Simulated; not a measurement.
## Run report: VN₂, single-point calculation

The run: single-point calculation of VN₂ (6 atoms in the cell). Method and program: DFT PBEsol, scalar-relativistic, plane waves, PAW, no spin polarisation.

The structure derives from an entry of the Crystallography Open Database. It belongs to a series of runs on one base structure; here: atom 3 (N) moved +0.400 A towards its neighbour atom 5 (N) at 1.377 A. Figures and captions count atoms from 1; the log counts them from 0 in places.

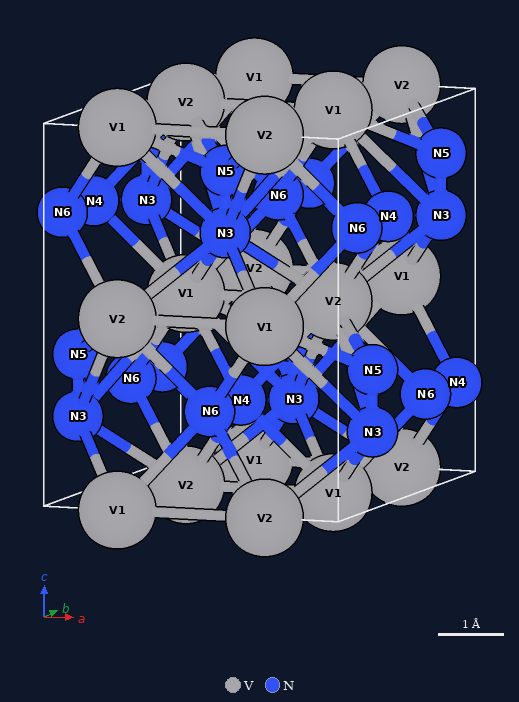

Fig. 1: The structure as given in the input (ball-and-stick view of the cell 4 times as large as that of the calculation, set on its symmetry axes, seen slightly off an axis; atoms are numbered from 1 in the order of the input).

**Input file**
```yaml
crystal:
  lattice:
    - [-2.1303226045, 2.1303226045, 2.4552814625]
    - [2.1303226045, -2.1303226045, 2.4552814625]
    - [2.1303226045, 2.1303226045, -2.4552814625]
  atoms:
    - { symbol: V, position: [0.25, 0.25, 0.0] }
    - { symbol: V, position: [0.75, 0.75, 0.0] }
    - { symbol: "N", position: [0.0478758937, 0.5478758937, 0.5957517873] }
    - { symbol: "N", position: [0.6142608421, 0.8857391579, 0.5] }
    - { symbol: "N", position: [0.8857391579, 0.3857391579, 0.2714783158] }
    - { symbol: "N", position: [0.3857391579, 0.1142608421, 0.5] }
basis:
  ecutwfc: 420
kpoints:
  mp_grid: { grid: [16, 16, 16] }
hamiltonian:
  xc: pbesol
scf:
  occupations: { method: gaussian, width: 0.15 }
output:
  forces: true
  stress: true
  eigenvalues: true
  write_density: true
  write_potential: true
  elf: true
  volumetric_format: npy
```

Launched with:
```bash
dft run input.yaml --threads 1 --pin off --max-ram 2560MiB --backend cpu --events-out ev --progress --plain --runs-dir out
```

**Log**
```
Engine: dft, x86_64-unknown-linux-gnu
Pseudopotentials: kind: paw
Pseudopotential: V, paw, valence charge 13, recommended cutoff 420 eV (normal), V.paw
Pseudopotential: N, paw, valence charge 5, recommended cutoff 420 eV (normal), N.paw
Functional definition: PBEsol
  exchange = pbesol_x
  correlation = pbesol_c
Crystal: 6 atoms, lattice volume = 44.571 Å³
Basis set: ecut = 420 eV, 873 PW (Γ), exchange–correlation on 54×54×54 points (8 copies of the dense FFT grid, shifted against one another)
Bands: 29, of which v1, the nominal top of the filled ones, is band 23 counted from 1 (22 counted from 0)
Symmetry: 4 space group operations
Space group: Fmm2 (ITA 42), of the structure as read, at distance tolerance 3.5e-5 Å
k-points: 621 of 4096 (time reversal used)
Non-local potential: V, projectors of the file, l = 0: 3, l = 1: 2, l = 2: 3, l = 3: 1
Non-local potential: N, projectors of the file, l = 0: 2, l = 1: 2, l = 2: 1
PAW form: soft (Blöchl's): semilocal exchange-correlation on the pseudo side does not see the compensation charge
PAW frozen core: V, regenerated for the run's functional, and the local potential with it (the file was generated under x = pbe(κ = 0.804, μ = 0.2195149727645171), c = pbe(β = 0.06672455060314922))
PAW frozen core: N, regenerated for the run's functional, and the local potential with it (the file was generated under x = pbe(κ = 0.804, μ = 0.2195149727645171), c = pbe(β = 0.06672455060314922))
PAW one-centre angular grid: V, 590 points (default); XC on 64 Gauss nodes
PAW one-centre angular grid: N, 110 points (default); XC on 64 Gauss nodes
Initial density: superposition of atomic densities (neutral atoms: chi_scale 0, normalization atom), corrected by the library's trained network
Initial wavefunctions: pseudopotential atomic-orbital guess
Functional: x = pbesol(κ = 0.804, μ = 0.12345679012345678), c = pbesol(β = 0.046)
SCF iter   1: F=—  HF=-7281.760657 eV  |F-HF|=—  |Δ(HF+E_count)|=         —  Δρ=3.94e-2  dr2=8.55e-1  ethr=1.77e-3  ⟨swp⟩=5.2  Hψ=72270  notcnv=0
preconditioner: auto → Kerker (q_TF=auto, 2.743 Å⁻¹)  [metal: Δε(μ)=0.000 eV  Ē_g=10.223 eV  σ=0.150 eV  W_gap=0.00  n_scr=14 (ndim 8)  ℏωp=30.5 eV  f_vac=0.000  D(μ)=2.77/eV (n_scr^D=26)]
SCF iter   2: F=—  HF=-7281.639160 eV  |F-HF|=—  |Δ(HF+E_count)|=   1.21e-1  Δρ=1.64e-2  dr2=1.58e-1  ethr=1.77e-3  ⟨swp⟩=2.0  Hψ=25703  notcnv=0  defer=266
SCF iter   3: F=—  HF=-7281.608152 eV  |F-HF|=—  |Δ(HF+E_count)|=   3.10e-2  Δρ=3.49e-3  dr2=5.21e-3  ethr=3.44e-4  ⟨swp⟩=2.0  Hψ=25082  notcnv=0  defer=266
SCF iter   4: F=—  HF=-7281.606909 eV  |F-HF|=—  |Δ(HF+E_count)|=   1.24e-3  Δρ=9.52e-4  dr2=3.02e-4  ethr=1.13e-5  ⟨swp⟩=2.0  Hψ=25888  notcnv=0  defer=266
SCF iter   5: F=—  HF=-7281.606827 eV  |F-HF|=—  |Δ(HF+E_count)|=   8.20e-5  Δρ=2.43e-4  dr2=2.28e-5  ethr=6.57e-7  ⟨swp⟩=2.0  Hψ=26993  notcnv=0  defer=266
SCF iter   6: F=—  HF=-7281.606822 eV  |F-HF|=—  |Δ(HF+E_count)|=   5.23e-6  Δρ=5.69e-5  dr2=1.27e-6  ethr=4.96e-8  ⟨swp⟩=2.2  Hψ=27394  notcnv=0  defer=268
SCF iter   7: F=—  HF=-7281.606821 eV  |F-HF|=—  |Δ(HF+E_count)|=   2.86e-7  Δρ=1.72e-5  dr2=1.22e-7  ethr=2.17e-10  ⟨swp⟩=11.7  Hψ=124064  notcnv=0
SCF iter   8: F=-7281.606821 eV  HF=-7281.606821 eV  |F-HF|=3.03e-9  |Δ(HF+E_count)|=   2.67e-8  Δρ=4.76e-6  dr2=6.79e-9  ethr=2.17e-10  ⟨swp⟩=8.0  Hψ=100186  notcnv=0
SCF 1 converged in 8 iterations: F = -7281.606821 eV  dr2 = 6.79e-9
  greatest PAW one-centre occupation: 1.000 electrons in one spin orbital (limit 2), on the V atom at site 1 (counted from 0), in its partial waves of l = 0
```

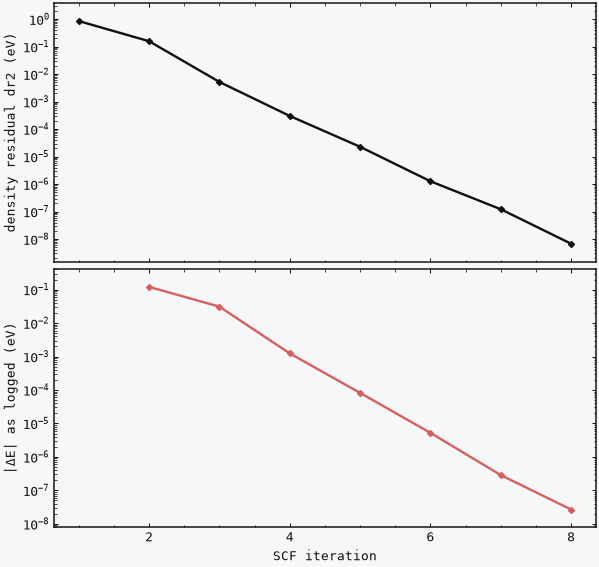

Fig. 2: Convergence of the self-consistent field: density residual dr2 and size of the energy change against the SCF iteration. The residual falls at every step.

```
SCF converged after 8 iterations
Free energy (F): -7281.606821 eV
Harris-Foulkes:  -7281.606821 eV  (|F-HF|=3.03e-9)
Internal energy: -7281.574525 eV  (E = F + TS)
E sigma→0 (E₀):  -7281.590673 eV
Entropy (-TS):   -0.032296 eV (-5.383 meV/atom)
Fermi energy:    18.151694 eV
--- Per-component energies (eV) ---
  E_band       = -166.110335
  E_kinetic    = 1223.668556
  E_local      = -2259.819082  (includes V_loc(G=0)·N_el)
  E_nonlocal   = 106.809001
  E_hartree    = 940.826074
  E_xc         = -500.747918
  E_vxc        = -638.771281  (∫ρ·V_xc dr)
  E_paw        = -2669.390160  (= ΣΔE_a)
  E_vpaw       = -479.652878  (= ΣTr[D̂ρ^β])
  E_aug_tail   = 0.000950  (compensation charges beyond the density's cutoff)
  E_ewald      = -4123.333700
  E_core_change = 0.411753  (= ΣΔE_core)
  E_smearing   = -0.032296  (= −TS)
  E_closure    = 0.000000  (closes the sum)
  Σ components = -7281.606821   (vs F -7281.606821, Δ=0.00e0)
--- Forces (eV/Å), atoms counted from 1 ---
  atom   1  V     -1.36398629    -1.36398629     0.00000000
  atom   2  V     -1.36398629    -1.36398629     0.00000000
  atom   3  N     33.67690170    33.67690170    -0.00000000
  atom   4  N     -0.45248610    -0.37859906     0.00000000
  atom   5  N    -30.11787509   -30.11787509     0.00000000
  atom   6  N     -0.37859906    -0.45248610    -0.00000000
  max |Σ_I F_I| component: 3.11e-5 eV/Å
--- Stress (GPa, compression-positive) ---
       84.870992      68.660237      -0.000000
       68.660237      84.870992      -0.000000
       -0.000000      -0.000000      18.789044
  P = ⅓ Tr σ = 62.8437 GPa (628.437 kbar)
--- Band table (eV; the first three rows and the last of 621) ---
  k-point 0: bands = ["-46.7691", "-46.5716", "-21.1585", "-20.7846", "-20.7739", "-20.6774", "-20.6596", "-20.1391", "-9.2873", "-2.6071", "4.3562", "5.9312", "6.5711", "7.9760", "8.0727", "9.8535", "11.2229", "12.4021", "15.0372", "15.2245", "15.3260", "16.9012", "17.7766", "18.7663", "19.3111", "19.4930", "19.4935", "19.9316", "20.2353"]
  k-point 1: bands = ["-46.7683", "-46.5722", "-21.1602", "-20.7835", "-20.7782", "-20.6785", "-20.6587", "-20.1385", "-9.2799", "-2.6023", "4.3861", "5.9701", "6.5787", "7.8539", "8.0589", "9.8110", "11.4182", "12.3954", "15.0675", "15.1509", "15.1933", "16.8976", "17.7474", "18.7084", "19.2302", "19.3204", "19.5995", "20.0850", "20.5125"]
  k-point 2: bands = ["-46.7663", "-46.5740", "-21.1650", "-20.8108", "-20.7599", "-20.6816", "-20.6563", "-20.1367", "-9.2593", "-2.5872", "4.4726", "6.0519", "6.6003", "7.5621", "8.0198", "9.8088", "11.8179", "12.3775", "14.8422", "14.9377", "15.1583", "16.9268", "17.6306", "18.5490", "19.1492", "19.1614", "19.7158", "20.4908", "20.5145"]
  k-point 620: bands = ["-46.7328", "-46.6031", "-21.2604", "-20.9696", "-20.8325", "-20.6302", "-20.5338", "-20.1090", "-9.0827", "-2.3521", "4.4164", "5.5221", "6.2530", "7.8992", "9.0439", "10.6186", "11.6373", "11.9961", "12.3327", "16.0274", "16.7729", "17.8274", "18.0949", "18.5326", "18.5445", "18.5472", "18.9665", "20.1154", "20.5568"]
```

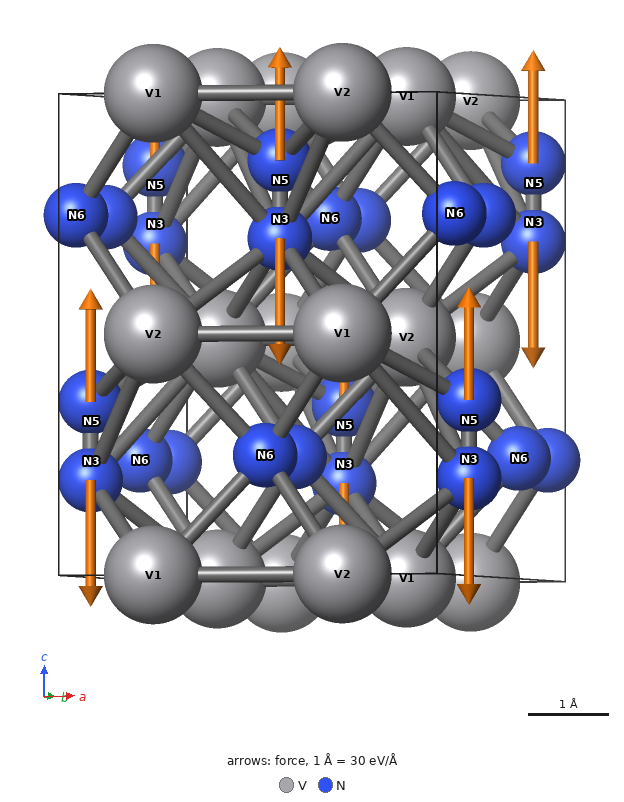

Fig. 3: Forces on the atoms as orange arrows (ball-and-stick view of the cell 4 times as large as that of the calculation, set on its symmetry axes, seen at an oblique angle; atoms are numbered from 1 in the order of the input); the smallest are left out. The largest act on N3 (47.63 eV/Å); N5 (42.59 eV/Å). The geometry is not a stationary point of this energy.

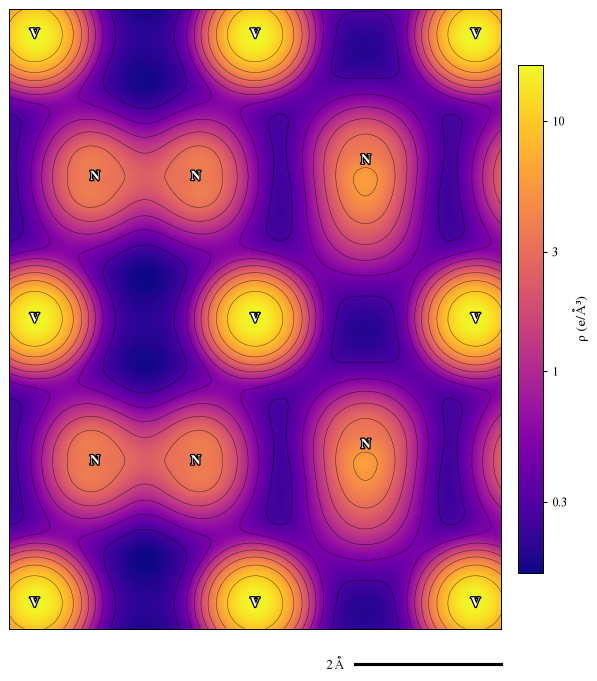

Fig. 4: Valence charge density (pseudo) on the (101) plane of the conventional cell. The section cuts through V and N sites. V–N (2.11 Å): ρ at the midpoint is about 0.56 e/Å³. V–N (2.29 Å): the density is about 0.37 e/Å³ at the midpoint. Away from the nuclei the density in this plane falls to 0.16 e/Å³ at its lowest. In a PAW calculation such maps are meaningful between the atoms, not at the nuclei.

**Key numbers**

| quantity | value |
| --- | --- |
| outcome | converged |
| space group (tolerance 0.01 Å) | Fmm2 (42) |
| electrons treated | 46 |
| free energy | −7281.6068 eV |
| Fermi energy | 18.152 eV |
| gap on the k-point mesh | none (metallic) |
| pressure | 62.84 GPa |
| largest force (length of the vector) | 47.626 eV/Å |
| hardware | 1 thread of Intel Xeon (Granite Rapids), 192 GiB of memory available, shared host |
| wall time | 53 s |
| peak memory | 0.97 GiB |

**Remarks**

The run has no spin polarisation, so a magnetic state may lie lower.
